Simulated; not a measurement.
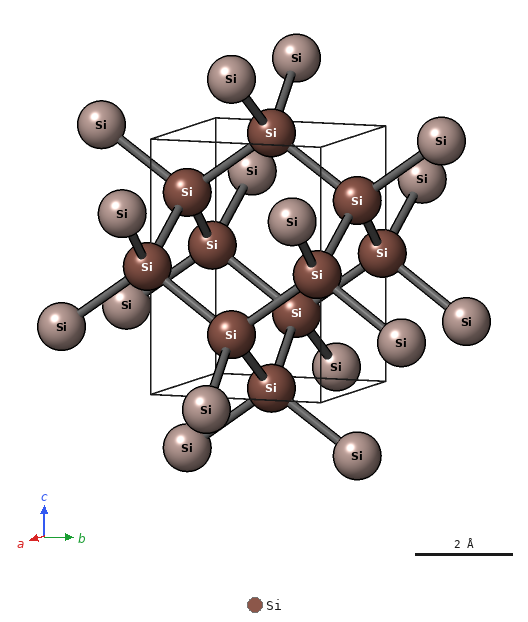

Figure 1. The input geometry (ball-and-stick view of the cell of the calculation, seen slightly off an axis; neighbours outside the cell are drawn fainter).

## Single-point calculation of Si

- system: Si (4 atoms in the cell)
- method: DFT PBE, scalar-relativistic, plane waves, PAW, PAW set soft_1, no spin polarisation

The structure derives from an entry of the Crystallography Open Database. Figures and captions count atoms from 1; the log counts them from 0 in places.

## Input
```yaml
crystal:
  lattice:
    - [0.0, -2.6663917402, -2.6663917402]
    - [0.0, 2.6663917402, -2.6663917402]
    - [5.3327834804, 0.0, 0.0]
  atoms:
    - { symbol: Si, position: [0.5059494685, 0.521908338, 0.0] }
    - { symbol: Si, position: [-0.0059494685, -0.021908338, 0.5] }
    - { symbol: Si, position: [1.0059494685, 0.478091662, 0.25] }
    - { symbol: Si, position: [0.4940505315, 0.021908338, 0.75] }
basis:
  ecutwfc: 420
kpoints:
  mp_grid: { grid: [8, 8, 6] }
hamiltonian:
  xc: pbe
  pseudopotentials: { kind: paw, paw: { folder: soft_1 } }
scf:
  occupations: { method: gaussian, width: 0.05 }
output:
  forces: true
  stress: true
  eigenvalues: true
  write_density: true
  write_potential: true
  elf: true
  volumetric_format: npy
```

Hardware: 1 thread of Arm Neoverse N1, 98 GiB of memory available, shared host.

Launch command:
```bash
dft run input.yaml --threads 1 --pin off --max-ram 2048MiB --backend cpu --events-out ev --progress --plain --runs-dir out
```

## The program's output
```
Engine: dft, aarch64-unknown-linux-gnu
Pseudopotentials: kind: paw
Pseudopotential: Si, paw, valence charge 4, recommended cutoff 420 eV (normal), [file]
Functional definition: PBE
  parameter kappa = 0.804
  parameter beta = 0.06672455060314922
  exchange = pbe_x(kappa = kappa, mu = beta*pi^2/3)
  correlation = pbe_c(beta = beta)
Crystal: 4 atoms, lattice volume = 75.828 Å³
Basis set: ecut = 420 eV, 1465 PW (Γ), exchange–correlation on 54×54×72 points (8 copies of the dense FFT grid, shifted against one another)
Bands: 12, of which v1, the nominal top of the filled ones, is band 8 counted from 1 (7 counted from 0)
Symmetry: 4 space group operations
Space group: P212121 (ITA 19), of the structure as read, at distance tolerance 4.2e-5 Å
k-points: 100 of 384 (time reversal used)
Non-local potential: Si, projectors of the file, l = 0: 2, l = 1: 2, l = 2: 1
PAW form: soft (Blöchl's): semilocal exchange-correlation on the pseudo side does not see the compensation charge
PAW one-centre angular grid: Si, 110 points (default); XC on 64 Gauss nodes
Initial density: superposition of atomic densities (chi_scale 0.1, normalization cell)
Initial wavefunctions: pseudopotential atomic-orbital guess
Functional: x = pbe(κ = 0.804, μ = 0.2195149727645171), c = pbe(β = 0.06672455060314922)
SCF iter   1: F=—  HF=-2543.504305 eV  |F-HF|=—  |Δ(HF+E_count)|=         —  Δρ=4.94e-2  dr2=1.68e0  ethr=3.10e-3  ⟨swp⟩=7.3  Hψ=9680  notcnv=0
preconditioner: auto → none  [insulator: Δε(μ)=0.797 eV  Ē_g=8.248 eV  σ=0.050 eV  W_gap=1.00  n_scr=14 (ndim 8)  ℏωp=17.1 eV  f_vac=0.000  D(μ)=0.00/eV (n_scr^D=0)  ε∞_Penn≈5.3]
SCF iter   2: F=—  HF=-2543.133601 eV  |F-HF|=—  |Δ(HF+E_count)|=   3.71e-1  Δρ=2.15e-2  dr2=2.73e-1  ethr=3.10e-3  ⟨swp⟩=3.0  Hψ=3174  notcnv=0
SCF iter   3: F=—  HF=-2543.082802 eV  |F-HF|=—  |Δ(HF+E_count)|=   5.08e-2  Δρ=1.75e-3  dr2=1.46e-3  ethr=1.71e-3  ⟨swp⟩=2.7  Hψ=1967  notcnv=0
SCF iter   4: F=—  HF=-2543.083254 eV  |F-HF|=—  |Δ(HF+E_count)|=   4.52e-4  Δρ=1.45e-4  dr2=8.30e-6  ethr=9.10e-6  ⟨swp⟩=2.4  Hψ=2015  notcnv=0
SCF iter   5: F=—  HF=-2543.083195 eV  |F-HF|=—  |Δ(HF+E_count)|=   5.84e-5  Δρ=1.29e-5  dr2=1.31e-7  ethr=5.19e-8  ⟨swp⟩=2.1  Hψ=1925  notcnv=0
SCF iter   6: F=-2543.083196 eV  HF=-2543.083196 eV  |F-HF|=6.11e-10  |Δ(HF+E_count)|=   2.11e-7  Δρ=1.48e-6  dr2=1.67e-9  ethr=6.25e-10  ⟨swp⟩=11.0  Hψ=9881  notcnv=0
SCF 1 converged in 6 iterations: F = -2543.083196 eV  dr2 = 1.67e-9
  greatest PAW one-centre occupation: 0.629 electrons in one spin orbital (limit 2), on the Si atom at site 3 (counted from 0), in its partial waves of l = 0
SCF converged after 6 iterations
Free energy (F): -2543.083196 eV
Harris-Foulkes:  -2543.083196 eV  (|F-HF|=6.11e-10)
Internal energy: -2543.083196 eV  (E = F + TS)
E sigma→0 (E₀):  -2543.083196 eV
Fermi energy:    7.068958 eV
--- Per-component energies (eV) ---
  E_band       = 25.422611
  E_kinetic    = 166.113068
  E_local      = -90.216191  (includes V_loc(G=0)·N_el)
  E_nonlocal   = 92.614487
  E_hartree    = 28.262131
  E_xc         = -227.318587
  E_vxc        = -192.924523  (∫ρ·V_xc dr)
  E_paw        = -2046.692726  (= ΣΔE_a)
  E_vpaw       = -6.688520  (= ΣTr[D̂ρ^β])
  E_aug_tail   = 0.000152  (compensation charges beyond the density's cutoff)
  E_ewald      = -465.845530
  E_smearing   = -0.000000  (= −TS)
  E_closure    = 0.000000  (closes the sum)
  Σ components = -2543.083196   (vs F -2543.083196, Δ=0.00e0)
--- Forces (eV/Å), atoms counted from 1 ---
  atom   1  Si     0.06939601    -0.07070576     0.11481543
  atom   2  Si     0.06939601     0.07070576    -0.11481543
  atom   3  Si    -0.06939601     0.11481543    -0.07070576
  atom   4  Si    -0.06939601    -0.11481543     0.07070576
  max |Σ_I F_I| component: 2.78e-17 eV/Å
--- Stress (GPa, compression-positive) ---
        7.502033      -0.000000       0.000000
        0.000000       7.620628      -0.206059
        0.000000      -0.206059       7.620628
  P = ⅓ Tr σ = 7.5811 GPa (75.811 kbar)
--- Band table (eV; the first three rows and the last of 100) ---
  k-point 0: bands = ["-5.5342", "-1.1963", "-1.1720", "3.8166", "3.8339", "6.6286", "6.8299", "6.8323", "7.4215", "7.5798", "9.3887", "9.4031"]
  k-point 1: bands = ["-5.4069", "-2.4559", "0.2380", "3.9306", "3.9479", "6.1681", "6.2695", "6.3767", "7.3468", "7.8602", "9.1096", "10.0114"]
  k-point 2: bands = ["-5.0267", "-3.5368", "1.7562", "4.2660", "4.2864", "4.8282", "5.5304", "5.5689", "7.4699", "8.4892", "8.6671", "11.2257"]
  k-point 99: bands = ["-0.9930", "-0.9930", "-0.9930", "-0.9930", "2.7206", "2.7206", "2.7206", "2.7206", "11.0441", "11.0441", "11.0441", "11.0441"]
```

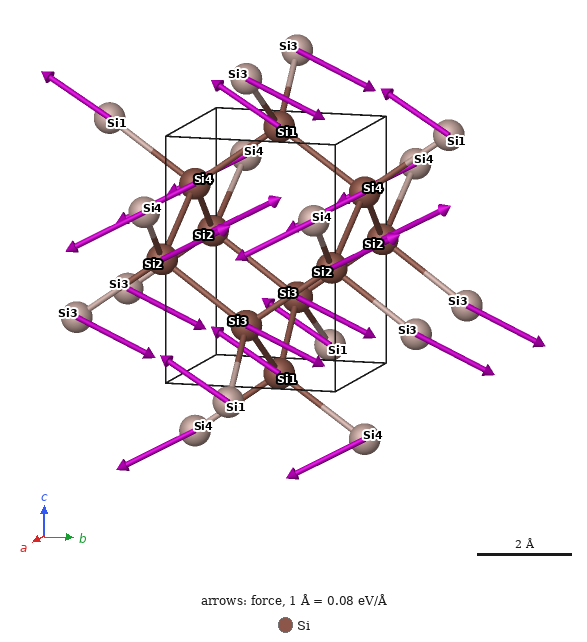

Figure 2. Forces on the atoms as pink arrows (ball-and-stick view of the cell of the calculation, seen slightly off an axis; neighbours outside the cell are drawn fainter; atoms are numbered from 1 in the order of the input). The largest act on all 4 Si atoms (0.15 eV/Å). The geometry is not a stationary point of this energy.

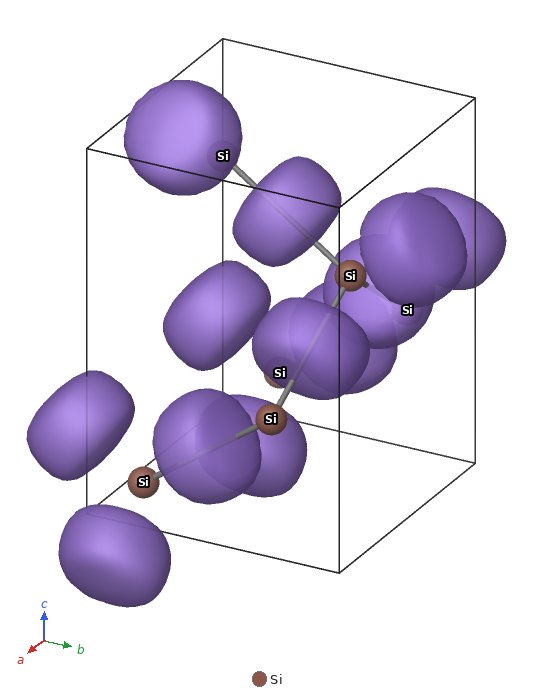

Figure 3. Isosurface of the electron localisation function at 0.75 (purple), seen at an oblique angle. Core shells and regions of very low density are left out. Sticks mark near contacts. The outline is the cell set on symmetry axes. The ELF exceeds this value in eight regions between bonded Si–Si atoms (shared pairs), counted in one cell of 4 atoms. Along the contacts the grid gives the following. Si–Si (2.31 Å): the ELF peaks at about 0.95 between the atoms (a covalent bond). In a PAW calculation such maps are meaningful between the atoms, not at the nuclei.

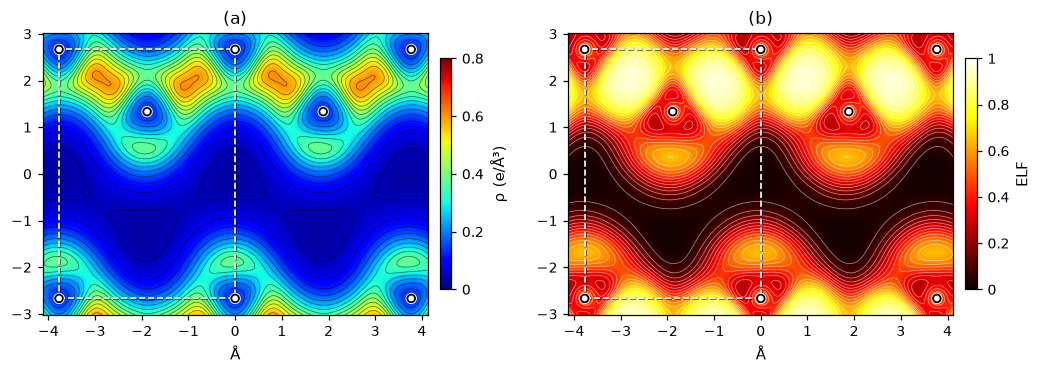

Figure 4. (a) valence electron density; (b) ELF on the (100) plane of the conventional cell. Circles mark the nuclei in the plane (Si). Atoms in the plane: Si. Si–Si (2.31 Å): ρ is about 0.6 e/Å³ halfway, a local maximum along the line; the ELF peaks at about 0.95 between the atoms, which marks localised, shared-pair bonding. Away from the nuclei the density in this plane falls to 0.03 e/Å³ at its lowest.

## Key numbers

- outcome: converged
- space group (tolerance 0.01 Å): P2₁2₁2₁ (19)
- electrons treated: 16
- free energy: −2543.0832 eV
- Fermi energy: 7.069 eV
- gap on the k-point mesh: 0.48 eV
- pressure: 7.58 GPa
- largest force (length of the vector): 0.152 eV/Å
- wall time: 23 s
- peak memory: 0.37 GiB

## Notes

The cell is under a pressure of 7.6 GPa at this level, so it is not at its equilibrium volume.
